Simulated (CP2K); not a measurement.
# B3LYP/6-31G(d) (spherical functions) run of CH4S (methanethiol)

Aim: the vertical ionisation energy of CH4S (methanethiol) at B3LYP/6-31G* (spherical functions), from 2 runs. 

Program for the calculation: CP2K 2026.2.

3 further runs of the same task are left out: 1 that didn't finish, 2 set aside as unsound or not needed.

**Measured values to compare with.**

NIST CCCBDB quotes, for the gas: vertical ionisation energy 9.44 eV; dipole moment 1.52 D.

How close the calculation comes is told below.

### Step 1. The system as given

The species is CH4S (6 atoms), meant as a singlet with charge 0. SMILES: `CS`. Geometry: relaxed at PBE0-D4/def2-TZVP.

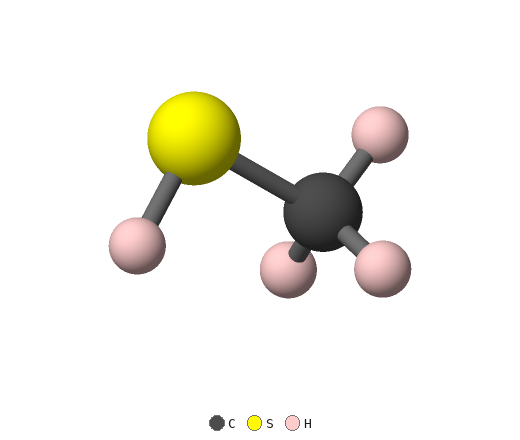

Viewed from a chosen angle; carbon dark grey, sulfur yellow, hydrogen pink.

### Step 2. A single-point energy at B3LYP/6-31G(d) (spherical functions)

File qs.inp:

```
&GLOBAL
   PROJECT_NAME qs
   RUN_TYPE ENERGY
   PRINT_LEVEL MEDIUM
&END

&FORCE_EVAL
   METHOD QUICKSTEP
   &DFT
      BASIS_SET_FILE_NAME ./6_31gs.basis
      POTENTIAL_FILE_NAME POTENTIAL
      &QS
         METHOD GAPW
         EPS_DEFAULT 1.0E-10
      &END
      &MGRID
         CUTOFF 280
         REL_CUTOFF 50
         NGRIDS 4
      &END
      # isolated system
      &POISSON
         PERIODIC NONE
         POISSON_SOLVER MULTIPOLE
      &END
      &SCF
         SCF_GUESS ATOMIC
         EPS_SCF 1.0E-06
         MAX_SCF 40
         &OT
            MINIMIZER CG
            PRECONDITIONER FULL_SINGLE_INVERSE
            LINESEARCH 3PNT
         &END
         &OUTER_SCF
            EPS_SCF 1.0E-06
            MAX_SCF 10
         &END
      &END
      &XC
         &XC_FUNCTIONAL
            &HYB_GGA_XC_B3LYP
            &END
         &END
         # exact exchange
         &HF
            FRACTION 0.2
            &SCREENING
               EPS_SCHWARZ 1.0E-10
            &END
            &MEMORY
               MAX_MEMORY 1050
            &END
         &END
      &END
      &PRINT
         &MOMENTS
            PERIODIC F
            REFERENCE COM
            MAX_MOMENT 1
         &END
         &MO_CUBES
            NLUMO 3
            NHOMO -1
            WRITE_CUBE F
         &END
         &LOWDIN ON
         &END
         &HIRSHFELD OFF
         &END
      &END
   &END
   &SUBSYS
      &CELL
         ABC 8.7 9.7 9.4
         PERIODIC NONE
      &END
      &COORD
         SCALED T
         C    0.51891724   0.47016907   0.45543777
         S    0.60049540   0.50361856   0.62871755
         H    0.39950460   0.50345464   0.44959734
         H    0.52297356   0.35874227   0.44088351
         H    0.58601724   0.51852268   0.37128245
         H    0.58540805   0.64125773   0.62613989
      &END
      &KIND C
         BASIS_SET 6-31Gs
         POTENTIAL ALL
         LEBEDEV_GRID 194
         RADIAL_GRID 100
      &END
      &KIND S
         BASIS_SET 6-31Gs
         POTENTIAL ALL
         LEBEDEV_GRID 194
         RADIAL_GRID 100
      &END
      &KIND H
         BASIS_SET 6-31Gs
         POTENTIAL ALL
         LEBEDEV_GRID 194
         RADIAL_GRID 100
      &END
   &END
&END
```

Launch:

```bash
$ OMP_NUM_THREADS=1 cp2k.psmp -i qs.inp -o qs.out
```

Log:

```text
CP2K| version string:                                       CP2K version 2026.2
[...]
 GLOBAL| Method name                                                        CP2K
[...]
 GLOBAL| Run type                                                         ENERGY
[...]
 DFT| Spin restricted Kohn-Sham (RKS) calculation                            RKS
 DFT| Multiplicity                                                             1
[...]
 DFT| Charge                                                                   0
[...]
 FUNCTIONAL| HYB_GGA_XC_B3LYP:
[...]
 QS| Method:                                                                GAPW
[...]
 QS| Density cutoff [a.u.]:                                                140.0
[...]
 QS| Relative density cutoff [a.u.]:                                        25.0
[...]
                             - Atoms:                                          6
[...]
                             - Spherical basis functions:                     40
[...]
 Number of electrons:                                                         26
[...]
     1 OT CG       0.64E-01    2.0     1.91556719      -353.4219638911 -3.53E+02
[...]
    37 OT CG       0.20E-02    0.8     0.00000089      -438.6942550622 -2.27E-12
  *** SCF run converged in    37 steps ***
[...]
  Overlap energy of the core charge distribution:               0.00000299284392
  Self energy of the core charge distribution:               -206.69813458336881
  Core Hamiltonian energy:                                   -233.55691029662688
  Hartree energy:                                              50.45422411799209
  Exchange-correlation energy:                                 -5.00709639251273
  Hartree-Fock Exchange energy:                                -6.32636329202910
[...]
                     Mulliken Population Analysis
 #  Atom  Element  Kind  Atomic population                           Net charge
       1     C        1          6.580334                             -0.580334
       2     S        2         16.078753                             -0.078753
       3     H        3          0.812431                              0.187569
       4     H        3          0.810280                              0.189720
       5     H        3          0.813769                              0.186231
       6     H        3          0.904433                              0.095567
 # Total charge                             26.000000                  0.000000
[...]
  Dipole moment [Debye]
    X= -0.7312960E+00 Y=  0.6187031E+00 Z= -0.1469293E+01  Total=      1.7539695
[...]
 HOMO - LUMO gap [eV] :    7.269714
 ENERGY| Total FORCE_EVAL ( QS ) energy [hartree]           -438.694255062198181
[...]
```

It took 5.1 min on 1 thread of Arm Neoverse V2, shared host; peak memory 0.47 GiB.

### Step 3. The doublet cation at the same level

File gas.inp:

```
&GLOBAL
   PROJECT gas
   RUN_TYPE ENERGY
   PRINT_LEVEL MEDIUM
&END GLOBAL

&FORCE_EVAL
   METHOD QUICKSTEP
   &DFT
      BASIS_SET_FILE_NAME ./6_31gs.basis
      POTENTIAL_FILE_NAME POTENTIAL
      CHARGE 1
      MULTIPLICITY 2
      UKS T
      &QS
         METHOD GAPW
         EPS_DEFAULT 1.0E-10
      &END QS
      &MGRID
         CUTOFF 280
         REL_CUTOFF 50
         NGRIDS 4
      &END MGRID
      &POISSON
         PERIODIC NONE
         POISSON_SOLVER MULTIPOLE
      &END POISSON
      ! SCF settings
      &SCF
         SCF_GUESS ATOMIC
         EPS_SCF 1.0E-07
         MAX_SCF 80
         ADDED_MOS 3
         &DIAGONALIZATION
            ALGORITHM STANDARD
         &END DIAGONALIZATION
         &MIXING
            METHOD DIRECT_P_MIXING
            ALPHA 0.4
         &END MIXING
      &END SCF
      &XC
         &XC_FUNCTIONAL
            &HYB_GGA_XC_B3LYP
            &END HYB_GGA_XC_B3LYP
         &END XC_FUNCTIONAL
         &HF
            FRACTION 0.2
            &SCREENING
               EPS_SCHWARZ 1.0E-10
            &END SCREENING
            &MEMORY
               MAX_MEMORY 1050
            &END MEMORY
         &END HF
      &END XC
      ! extra output
      &PRINT
         &MOMENTS
            PERIODIC F
            REFERENCE COM
            MAX_MOMENT 1
         &END MOMENTS
         &MO ON
            ENERGIES T
            OCCUPATION_NUMBERS T
            NDIGITS 6
            &EACH
               QS_SCF 0
            &END EACH
            ADD_LAST NUMERIC
         &END MO
         &LOWDIN ON
         &END LOWDIN
         &HIRSHFELD OFF
         &END HIRSHFELD
      &END PRINT
   &END DFT
   ! structure
   &SUBSYS
      &CELL
         ABC 8.7 9.7 9.4
         PERIODIC NONE
      &END CELL
      &COORD
         C      4.514580     4.560640     4.281115
         S      5.224310     4.885100     5.909945
         H      3.475690     4.883510     4.226215
         H      4.549870     3.479800     4.144305
         H      5.098350     5.029670     3.490055
         H      5.093050     6.220200     5.885715
      &END COORD
      &KIND C
         BASIS_SET 6-31Gs
         POTENTIAL ALL
         LEBEDEV_GRID 194
         RADIAL_GRID 100
      &END KIND
      &KIND S
         BASIS_SET 6-31Gs
         POTENTIAL ALL
         LEBEDEV_GRID 194
         RADIAL_GRID 100
      &END KIND
      &KIND H
         BASIS_SET 6-31Gs
         POTENTIAL ALL
         LEBEDEV_GRID 194
         RADIAL_GRID 100
      &END KIND
   &END SUBSYS
&END FORCE_EVAL
```

Launch:

```bash
$ OMP_NUM_THREADS=1 cp2k.psmp gas.inp > gas.out
```

Log:

```text
CP2K| version string:                                       CP2K version 2026.2
[...]
 GLOBAL| Method name                                                        CP2K
[...]
 GLOBAL| Run type                                                         ENERGY
[...]
 DFT| Spin unrestricted (spin-polarized) Kohn-Sham calculation               UKS
 DFT| Multiplicity                                                             2
[...]
 DFT| Charge                                                                   1
[...]
 FUNCTIONAL| HYB_GGA_XC_B3LYP:
[...]
 QS| Method:                                                                GAPW
[...]
 QS| Density cutoff [a.u.]:                                                140.0
[...]
 QS| Relative density cutoff [a.u.]:                                        25.0
[...]
                             - Atoms:                                          6
[...]
                             - Spherical basis functions:                     40
[...]
 Number of electrons:                                                         13
[...]
     1 P_Mix/Diag. 0.40E+00    2.5     0.42118667      -428.5991297382 -4.29E+02
[...]
    17 DIIS/Diag.  0.67E-07    1.5     0.00000006      -438.3503199950  1.71E-13
  *** SCF run converged in    17 steps ***
[...]
  Overlap energy of the core charge distribution:               0.00000299284255
  Self energy of the core charge distribution:               -206.69813458336881
  Core Hamiltonian energy:                                   -233.84844771709916
  Hartree energy:                                              50.77271986993409
  Exchange-correlation energy:                                 -4.75077406419694
  Hartree-Fock Exchange energy:                                -6.26932602075289
[...]
  Ideal and single determinant S**2 :                    0.750000       0.753462
[...]
                     Mulliken Population Analysis
 #  Atom  Element  Kind  Atomic population (alpha,beta) Net charge  Spin moment
       1     C        1         3.331645     3.352687    -0.684332    -0.021042
       2     S        2         8.199867     7.229435     0.570698     0.970433
       3     H        3         0.368381     0.327360     0.304259     0.041021
       4     H        3         0.353559     0.354403     0.292038    -0.000845
       5     H        3         0.368303     0.327257     0.304440     0.041047
       6     H        3         0.378245     0.408859     0.212896    -0.030614
 # Total charge and spin       13.000000    12.000000     1.000000     1.000000
[...]
  Dipole moment [Debye]
    X= -0.5052863E+00 Y=  0.1108942E+01 Z= -0.8832513E+00  Total=      1.5050576
 ENERGY| Total FORCE_EVAL ( QS ) energy [hartree]           -438.350319994951349
[...]
```

Run time: 27 s. Hardware: 1 thread of Arm Neoverse V2, shared host; peak memory 0.57 GiB.

### Step 4. Summary of results

Level: B3LYP/6-31G* (spherical functions).

| quantity | value |
| --- | --- |
| singlet CH4S: total energy | -438.69426 Eh |
| singlet CH4S: dipole moment | 1.75 D |
| singlet CH4S: HOMO energy | -6.40 eV |
| singlet CH4S: LUMO energy | 0.87 eV |
| singlet CH4S: HOMO–LUMO gap | 7.27 eV |
| doublet cation: total energy | -438.35032 Eh |
| doublet cation: HOMO energy (highest over α and β) | -15.89 eV |
| doublet cation: LUMO energy (lowest over α and β) | -12.27 eV |
| doublet cation: ⟨S²⟩ | 0.753 |
| vertical ionisation energy (to the doublet cation) | 9.359 eV |

In words: The vertical ionisation energy comes to 9.36 eV (216 kcal/mol). The negative HOMO energy of the first species, 6.40 eV, lies 2.96 eV below that difference. The measured vertical value is 9.44 eV (NIST CCCBDB): this level is 0.08 eV (0.9 %) too low. At B3LYP/6-31G*: Experiment gives 1.52 D for the dipole moment (NIST CCCBDB), so the computed value is 0.23 D (15 %) too high.
